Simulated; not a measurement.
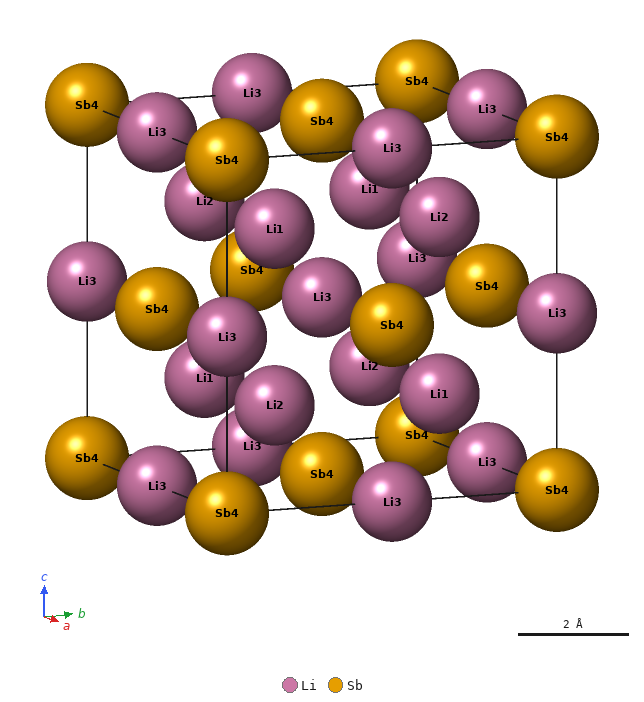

Figure 1. The structure as given in the input (spheres-only view of the cell 4 times as large as that of the calculation, set on its symmetry axes, seen slightly off an axis; atoms are numbered from 1 in the order of the input).

# Li₃Sb: single-point calculation

Li₃Sb (4 atoms in the cell), computed with DFT, r2SCAN, PAW with the program's default frozen-core files, scalar-relativistic; levels and slopes on a fine mesh, no spin polarisation.

The structure derives from an entry of the Crystallography Open Database. Figures and captions count atoms from 1; the log counts them from 0 in places.

The input:
```yaml
crystal:
  lattice:
    - [3.27227905025, 3.27227905025, 0.0]
    - [-3.27227905025, 3.27227905025, 0.0]
    - [0.0, 3.27227905025, 3.27227905025]
  atoms:
    - { symbol: Li, position: [0.25, 0.75, 0.5] }
    - { symbol: Li, position: [0.75, 0.25, 0.5] }
    - { symbol: Li, position: [0.5, 0.5, 0.0] }
    - { symbol: Sb, position: [0.0, 0.0, 0.0] }
kpoints:
  mp_grid: { grid: [6, 6, 6] }
scf:
  occupations: { method: fixed }
hamiltonian:
  xc: r2scan
  pseudopotentials: { kind: paw }
output:
  forces: true
  stress: true
  eigenvalues: true
  eigenstates:
    nscf_kmesh: { grid: [10, 10, 10] }
    de_dk: true
    e_range: [-9, 11.10655055555]
checkpoint:
  write: ck
  write_wavefunctions: false
```

Run as:
```bash
dft run input.yaml --threads 1 --pin off --max-ram 3072MiB --backend cpu --events-out ev --progress --plain --runs-dir out
```

Log:
```
Engine: dft, x86_64-unknown-linux-gnu
Pseudopotentials: kind: paw
Pseudopotential: Li, paw, valence charge 3, recommended cutoff 500 eV (meta_gga), Li.paw
Pseudopotential: Sb, paw, valence charge 15, recommended cutoff 500 eV (meta_gga), Sb.paw
Functional definition: r2SCAN
  parameter k0 = 0.174
  parameter k1 = 0.065
  parameter a1 = 4.9479
  exchange = r2scan_x(k0 = k0, k1 = k1, a1 = a1)
  correlation = r2scan_c
Crystal: 4 atoms, lattice volume = 70.078 Å³
Basis set: ecut = 500 eV, 1807 PW (Γ), exchange–correlation on 144×144×144 points (64 copies of the dense FFT grid, shifted against one another)
Bands: 16, of which v1, the nominal top of the filled ones, is band 12 counted from 1 (11 counted from 0)
Symmetry: 48 space group operations
Space group: Fm-3m (ITA 225), of the structure as read, at distance tolerance 4.1e-5 Å
k-points: 16 of 216
Non-local potential: Li, projectors of the file, l = 0: 3, l = 1: 2, l = 2: 1
Non-local potential: Sb, projectors of the file, l = 0: 2, l = 1: 2, l = 2: 2, l = 3: 2
PAW form: soft (Blöchl's): semilocal exchange-correlation on the pseudo side does not see the compensation charge
PAW frozen core: Sb, regenerated for the run's functional (the file was generated under x = pbe(κ = 0.804, μ = 0.2195149727645171), c = pbe(β = 0.06672455060314922))
PAW one-centre angular grid: Li, 302 points (default); XC on 327 of its mesh's 2665 points in the sphere
PAW one-centre angular grid: Sb, 590 points (default); XC on 160 Gauss nodes
Initial density: superposition of atomic densities (neutral atoms: chi_scale 0, normalization atom), corrected by the library's trained network
Initial wavefunctions: pseudopotential atomic-orbital guess
Functional: x = r2scan, c = r2scan; τ floored in thin density (d = 2e-4 eV/Å³)
SCF iter   1: F=—  HF=-7117.379918 eV  |F-HF|=—  |Δ(HF+E_count)|=         —  Δρ=3.22e-3  dr2=2.31e-3  dr2_τ=3.77e-3  ethr=1.77e-3  ⟨swp⟩=5.0  Hψ=1132  notcnv=0  defer=23
preconditioner: auto → none  [insulator: Δε(μ)=0.949 eV  Ē_g=8.071 eV  n_scr=14 (ndim 8)  ℏωp=12.5 eV  f_vac=0.000  ε∞_Penn≈3.4]
SCF iter   2: F=—  HF=-7117.448499 eV  |F-HF|=—  |Δ(HF+E_count)|=   6.86e-2  Δρ=1.54e-3  dr2=1.25e-3  dr2_τ=2.71e-5  ethr=9.64e-6  ⟨swp⟩=3.1  Hψ=661  notcnv=0  defer=28
SCF iter   3: F=—  HF=-7117.449839 eV  |F-HF|=—  |Δ(HF+E_count)|=   1.34e-3  Δρ=5.20e-4  dr2=8.07e-5  dr2_τ=1.01e-5  ethr=5.21e-6  ⟨swp⟩=2.1  Hψ=357  notcnv=0  defer=28
SCF iter   4: F=—  HF=-7117.449919 eV  |F-HF|=—  |Δ(HF+E_count)|=   7.93e-5  Δρ=9.58e-5  dr2=3.49e-6  dr2_τ=9.42e-8  ethr=3.36e-7  ⟨swp⟩=2.0  Hψ=356  notcnv=0  defer=28
SCF iter   5: F=—  HF=-7117.449927 eV  |F-HF|=—  |Δ(HF+E_count)|=   8.58e-6  Δρ=2.08e-5  dr2=8.07e-7  dr2_τ=6.06e-9  ethr=1.46e-8  ⟨swp⟩=2.0  Hψ=400  notcnv=0  defer=7
SCF iter   6: F=—  HF=-7117.449924 eV  |F-HF|=—  |Δ(HF+E_count)|=   3.67e-6  Δρ=7.04e-6  dr2=5.01e-8  dr2_τ=1.11e-9  ethr=3.36e-9  ⟨swp⟩=2.0  Hψ=317  notcnv=0  defer=1
SCF iter   7: F=—  HF=-7117.449924 eV  |F-HF|=—  |Δ(HF+E_count)|=   5.82e-8  Δρ=7.79e-7  dr2=2.73e-10  dr2_τ=1.75e-11  ethr=2.09e-10  ⟨swp⟩=2.0  Hψ=320  notcnv=0  defer=1
SCF iter   8: F=-7117.449924 eV  HF=-7117.449924 eV  |F-HF|=3.64e-12  |Δ(HF+E_count)|=  8.66e-10  Δρ=7.08e-8  dr2=2.22e-12  dr2_τ=7.02e-14  ethr=1.00e-12  ⟨swp⟩=6.7  Hψ=1609  notcnv=0
SCF 1 converged in 8 iterations: F = -7117.449924 eV  dr2 = 2.22e-12
  greatest PAW one-centre occupation: 0.999 electrons in one spin orbital (limit 2), on the Li atom at site 1 (counted from 0), in its partial waves of l = 0
NSCF: frozen V_eff on 47 k-points
SCF converged after 8 iterations
Free energy (F): -7117.449924 eV
Harris-Foulkes:  -7117.449924 eV  (|F-HF|=3.64e-12)
Internal energy: -7117.449924 eV  (E = F + TS)
E sigma→0 (E₀):  -7117.449924 eV
Fermi energy:    5.454158 eV
--- Per-component energies (eV) ---
  E_band       = -471.286467
  E_kinetic    = 273.925919
  E_local      = -2160.303506  (includes V_loc(G=0)·N_el)
  E_nonlocal   = 264.552061
  E_hartree    = 924.111465
  E_xc         = -159.530711
  E_vxc        = -148.503667  (∫ρ·V_xc dr)
  E_paw        = -4669.608120  (= ΣΔE_a)
  E_vpaw       = -558.730743  (= ΣTr[D̂ρ^β])
  E_aug_tail   = -0.000304  (compensation charges beyond the density's cutoff)
  E_vtau       = 9.550850  (kinetic-family band-sum trace: ∫τ·v_τ [+ j·A + Jᵃ·Aᵃ] dr)
  E_ewald      = -1591.102765
  E_core_change = 0.506037  (= ΣΔE_core)
  E_smearing   = -0.000000  (= −TS)
  E_closure    = -0.000000  (closes the sum)
  Σ components = -7117.449924   (vs F -7117.449924, Δ=0.00e0)
--- Forces (eV/Å), atoms counted from 1 ---
  atom   1  Li     0.00000000    -0.00000000    -0.00000000
  atom   2  Li    -0.00000000    -0.00000000     0.00000000
  atom   3  Li    -0.00000000    -0.00000000    -0.00000000
  atom   4  Sb     0.00000000     0.00000000     0.00000000
  max |Σ_I F_I| component: 2.18e-17 eV/Å
--- Stress (GPa, compression-positive) ---
        0.001836      -0.000000      -0.000000
        0.000000       0.001836       0.000000
        0.000000       0.000000       0.001836
  P = ⅓ Tr σ = 0.0018 GPa (0.018 kbar)
--- Band table (eV; the first three rows and the last of 16) ---
  k-point 0: bands = ["-43.0948", "-42.0949", "-42.0858", "-23.0142", "-23.0142", "-23.0142", "-23.0016", "-23.0016", "-4.2160", "5.4542", "5.4542", "5.4542", "8.4608", "8.8692", "8.8692", "8.8692"]
  k-point 1: bands = ["-43.0947", "-42.0942", "-42.0866", "-23.0142", "-23.0134", "-23.0134", "-23.0018", "-23.0012", "-4.0083", "4.3697", "4.6212", "4.6212", "8.7851", "8.8745", "10.0399", "10.0399"]
  k-point 2: bands = ["-43.0945", "-42.0927", "-42.0881", "-23.0140", "-23.0117", "-23.0117", "-23.0023", "-23.0005", "-3.4986", "2.7656", "3.6244", "3.6244", "7.0947", "8.8838", "11.7799", "11.7799"]
  k-point 15: bands = ["-43.0944", "-42.0905", "-42.0904", "-23.0125", "-23.0124", "-23.0113", "-23.0018", "-23.0009", "-3.2414", "2.0435", "2.9374", "3.5802", "8.6762", "8.8992", "11.5701", "11.6378"]
--- Fermi surface from the table of eigenstates not read: on its mesh, or on one of the eight of every second point, the electrons fill whole bands (an insulator's do; a metal wants a denser output.eigenstates.nscf_kmesh) ---
```

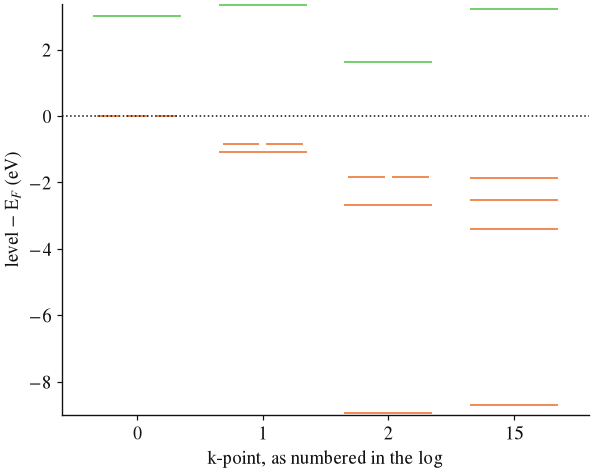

Figure 2. Kohn–Sham levels near the Fermi level (dotted) at the few k-points that the log prints; levels within 0.02 eV of each other stand side by side. Among these points the highest filled and lowest empty levels are 1.64 eV apart; the gap on the full mesh, 1.11 eV, has an edge at a point that isn't printed.

Key numbers:

| quantity | value |
| --- | --- |
| outcome | converged |
| space group (tolerance 0.01 Å) | Fm-3m (225) |
| electrons treated | 24 |
| free energy | −7117.4499 eV |
| Fermi energy | 5.454 eV |
| gap on the k-point mesh | 1.11 eV |
| pressure | 0.00 GPa |
| largest force (length of the vector) | under 0.001 eV/Å |
| hardware | 1 thread of AMD EPYC (Zen 5), 32 GiB of memory available, shared host |
| wall time | 2.4 s |
| peak memory | 0.59 GiB |
